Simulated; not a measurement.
# Lattice dynamics of WSe2 (P6_3/mmc), part 2 of 2

Task: relax WSe2 (P6_3/mmc), then find its harmonic phonons.

DFT PBEsol, scalar-relativistic, plane waves, PAW; PAW set soft_1.

So far. Step 3 (Relaxing to small forces for the phonons): The largest force component left is 0.028 meV/Å and the pressure is 0.001 GPa, within the tolerances set. The cell now holds 20.42 Å³/atom. The relaxed cell has a = 3.271, c = 13.225 Å (conventional setting).

The database entry behind the starting cell differs from later determinations by our own check (a about 0.2 % long), so it need not match the best structure at ambient conditions.

## (4) Zone-centre response

The zone centre is the only wavevector solved here; it holds the modes that light can see, as far as symmetry allows. No field response is asked.

input.yaml

```yaml
crystal:
  lattice:
    - [3.2710351942, 0.0, 0.0]
    - [-1.6355175971, 2.8327995749, 0.0]
    - [0.0, 0.0, 13.2250078178]
  atoms:
    - { symbol: W, position: [0.3333333333, 0.6666666667, 0.25] }
    - { symbol: W, position: [0.6666666667, 0.3333333333, 0.75] }
    - { symbol: Se, position: [0.3333333333, 0.6666666667, 0.6234061308] }
    - { symbol: Se, position: [0.6666666667, 0.3333333333, 0.1234061308] }
    - { symbol: Se, position: [0.3333333333, 0.6666666667, 0.8765938692] }
    - { symbol: Se, position: [0.6666666667, 0.3333333333, 0.3765938692] }
kpoints:
  mp_grid: { grid: [9, 9, 2] }
hamiltonian:
  xc: pbesol
  pseudopotentials: { kind: paw, paw: { folder: soft_1 }, xc_functional: pbe }
scf:
  occupations: { method: fixed }
output:
  eigenvalues: true
phonons:
  method: dfpt
```

Command:

```console
dft run input.yaml --threads 4 --pin off --max-ram 8192MiB --backend cpu --events-out ev --progress --plain --runs-dir out
```

Numbers of over 12 decimals in the logs are rounded to 6 here.

Output:

```text
[...]
Crystal: 6 atoms, lattice volume = 122.545 Å³
Basis set: ecut = 420 eV, 2457 PW (Γ), exchange–correlation on 48×48×180 points (8 copies of the dense FFT grid, shifted against one another)
Bands: 56, of which v1, the nominal top of the filled ones, is band 46 counted from 1 (45 counted from 0)
Symmetry: 24 space group operations
k-points: 50 of 162 (irreducible under 2 space group operations, time reversal used)
[...]
SCF iter   1: F=—  HF=-42216.807480 eV  |F-HF|=—  |Δ(HF+E_count)|=         —  Δρ=3.70e-2  dr2=6.25e0  ethr=3.10e-3  ⟨swp⟩=4.8  Hψ=8623  notcnv=0  defer=312
[...]
SCF iter  12: F=-42215.600214 eV  HF=-42215.600214 eV  |F-HF|=1.46e-11  |Δ(HF+E_count)|=  2.91e-11  Δρ=6.60e-8  dr2=6.10e-12  ethr=1.00e-12  ⟨swp⟩=6.0  Hψ=12423  notcnv=0
SCF 1 converged in 12 iterations: F = -42215.600214 eV  dr2 = 6.10e-12
[...]
DFPT response loops at Γ: preconditioner auto → Resta (q_TF=auto, 2.601 Å⁻¹)  ε∞=7.3 (no band partly filled); β = 1.00, the filter's whole step (`scf.mixing.beta` (0.50) is not read by the response loops at its default; to damp them type it under 1.00, their step now; it binds the ground state too); Broyden in place of MSR1
SCF converged after 12 iterations
Free energy (F): -42215.600214 eV
[...]
Internal energy: -42215.600214 eV  (E = F + TS)
E sigma→0 (E₀):  -42215.600214 eV
Fermi energy:    12.194405 eV
[...]
--- Band table (eV; the first three rows and the last of 50) ---
  k-point 0: bands = [... 42 lower, 10.8166, 11.0064, 11.1106, 12.1944, 14.9975, 14.9975, 15.0370, 15.0370, ... 6 higher]
  k-point 1: bands = [... 42 lower, 10.7966, 10.7966, 11.9542, 11.9542, 15.0055, 15.0055, 15.0055, 15.0055, ... 6 higher]
  k-point 2: bands = [... 42 lower, 10.6759, 11.1527, 11.3246, 11.9281, 14.4283, 14.6450, 14.7681, 14.7742, ... 6 higher]
  k-point 49: bands = [... 42 lower, 10.2308, 10.2308, 11.3177, 11.3177, 13.7978, 13.7978, 14.7588, 14.7588, ... 6 higher]
--- Phonons (Γ-DFPT): 4 representative perturbations + reference, on 50 of 162 k-points (Σ response iterations 15) ---
  k mesh reduced under 2 symmetry operations, with k and −k counted as one. Each operation leaves every solved perturbation unchanged. A smaller set is not used because it would not reduce the number of displacements times k-points to solve
  ASR residual: 7.248e-5 → 0.000e0 eV/Å²; symmetrization residual: 6.754e-5 eV/Å²
  ASR residual per site (eV/Å²): 7.25e-5 7.25e-5 3.85e-5 3.85e-5 3.85e-5 3.85e-5
  Γ frequencies (cm⁻¹): 0.00 0.00 0.00 19.27 19.27 26.65 172.68 172.68 173.70 173.70 245.52 245.52 245.57 245.57 246.85 247.82 305.03 306.42
  non-analytic LO–TO correction: not included (Born effective charges unavailable; polar crystals: no LO–TO splitting at Γ)
```

The job ended after 2.6 min (4 threads of Intel Xeon at 2.50GHz (Skylake/Cascade Lake), shared host; peak memory 1.4 GiB).

The column dr2 measures how far the density is from self-consistency, as an energy; F and HF (Harris–Foulkes) agree once it is small.

This step gave:

* sum-rule residual before enforcement: 7.25e-5 eV/Å²
* point group: 6/mmm
* highest optical mode at the zone centre (no LO-TO term): 306.4 cm⁻¹
* lowest optical zone-centre mode: 19.27 cm⁻¹

Without the LO-TO term. Patterns of degenerate modes are one choice out of their space. The modes at Γ (shares of kinetic energy by element, %):

```
mode  frequency (cm⁻¹)  symmetry  W %  Se %
   1               0.0  acoustic   54    46
   2               0.0  acoustic   54    46
   3               0.0  acoustic   54    46
   4              19.3       E2g   54    46
   5              19.3       E2g   54    46
   6              26.6       B1g   54    46
   7             172.7       E2u    0   100
   8             172.7       E2u    0   100
   9             173.7       E1g    0   100
  10             173.7       E1g    0   100
  11             245.5       E2g   46    54
  12             245.5       E2g   46    54
  13             245.6       E1u   46    54
  14             245.6       E1u   46    54
  15             246.8       B2u    0   100
  16             247.8       A1g    0   100
  17             305.0       A2u   46    54
  18             306.4       B1g   46    54
```

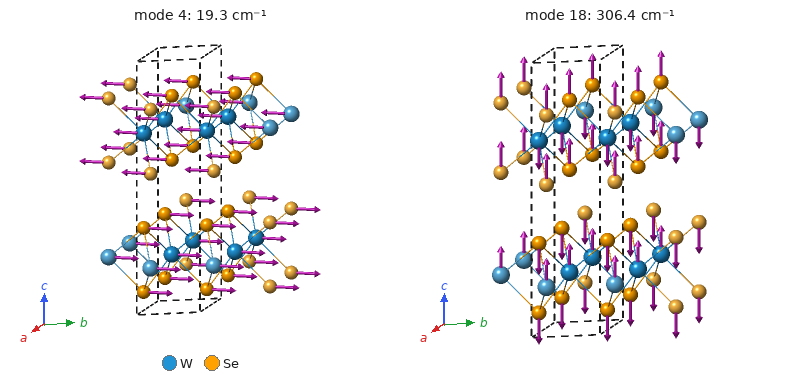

Displacement patterns of modes 4 and 18 at Γ; arrows are exaggerated. 2×2×1 cells are drawn. Some periodic images of atoms are drawn too.

Before it was imposed, the acoustic sum rule was missed by 7.2e-5 eV/Å². Small misses are needed for a sound result but don't prove that mesh and cutoff are converged. The lowest optical mode is real, 19.3 cm⁻¹.

## (5) Summary of results

- space group after relaxation (within 0.01 Å): P6_3/mmc
- volume per atom: 20.4 Å³
- gap on the k-mesh: 1.14 eV
- highest optical mode at the zone centre (no LO-TO term): 306 cm⁻¹
- lowest optical zone-centre mode: 19.3 cm⁻¹
- imaginary modes at Γ (the only wavevector solved): none

What this shows: The structure is stable against zone-centre distortions, since no mode there is imaginary; other wavevectors were not solved, so zone-boundary instabilities are untested. Without the field, the optical modes at Γ span 19 to 306 cm⁻¹. No dispersion was computed. Spin-orbit coupling is left out, which can matter for the heavy elements here. The PAW files were made for PBE and serve the other functionals too. These are harmonic frequencies at zero temperature: anharmonic shifts, linewidths and thermal expansion are left out.

Calculation against experiment:

| quantity | measured | PBEsol, PAW; PAW set soft_1 |
| --- | --- | --- |
| lattice constant c (Å) | 12.96 | 13.225 (+2.0 %) |
| band gap (gap on the k-mesh) (eV) | 1.3 | 1.14 (-0.16 eV) |
| Raman mode, E2g interlayer shear mode (cm⁻¹) | 24 | 19 (-19.7 %) |
| Raman mode, E1g at Gamma (cm⁻¹) | 176 | 174 (-1.3 %) |
| Raman mode, overlapped E2g and A1g at … (cm⁻¹) | 250 | 246 (-1.8 %) |

Measured values from pmc:4877596 (2016), pmc:6684652 (2019) and pmc:11325308 (2024).

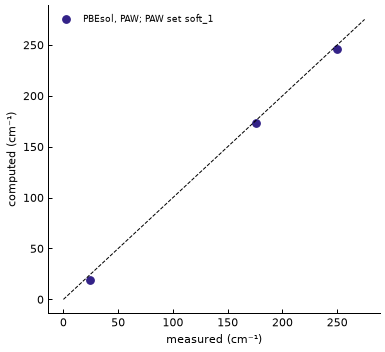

Computed against measured frequencies; the dashed line marks agreement.

Verdict: Measured modes were matched to the nearest mode of that symmetry; at PBEsol, PAW; PAW set soft_1, 3 of them have a partner, and the computed frequencies miss them by 7.6 % on average (mean signed -7.6 %), which is a clear miss. The lattice constant c is off by +2.0 %: a clear miss. The band gap is off by -0.16 eV. The computed gap is read on a k-mesh, which can miss the band edges. Spin-orbit coupling, left out here, can change the gap with such heavy elements. Zero-point and thermal motion shift the measured gap. The grades are ours: good and fair within 0.8 and 2 % for the lattice constant c and 3 and 7 % for the Raman mode. Zero-point motion and thermal expansion (measured at up to 300 K) are not in the computed lattice constants and Raman mode. As a rule both would widen the computed cell, so the excess over experiment is if anything larger than shown.

[Logs are printed without paths, hosts, clocks, repeated set-up lines and the standing remarks that a program may print on its own settings, such as how far it seeks lower states.]

[Hosts, paths, dates, database ids (printed as entryN), source tags and the programs' standing remarks are cut or masked in the printed files.]
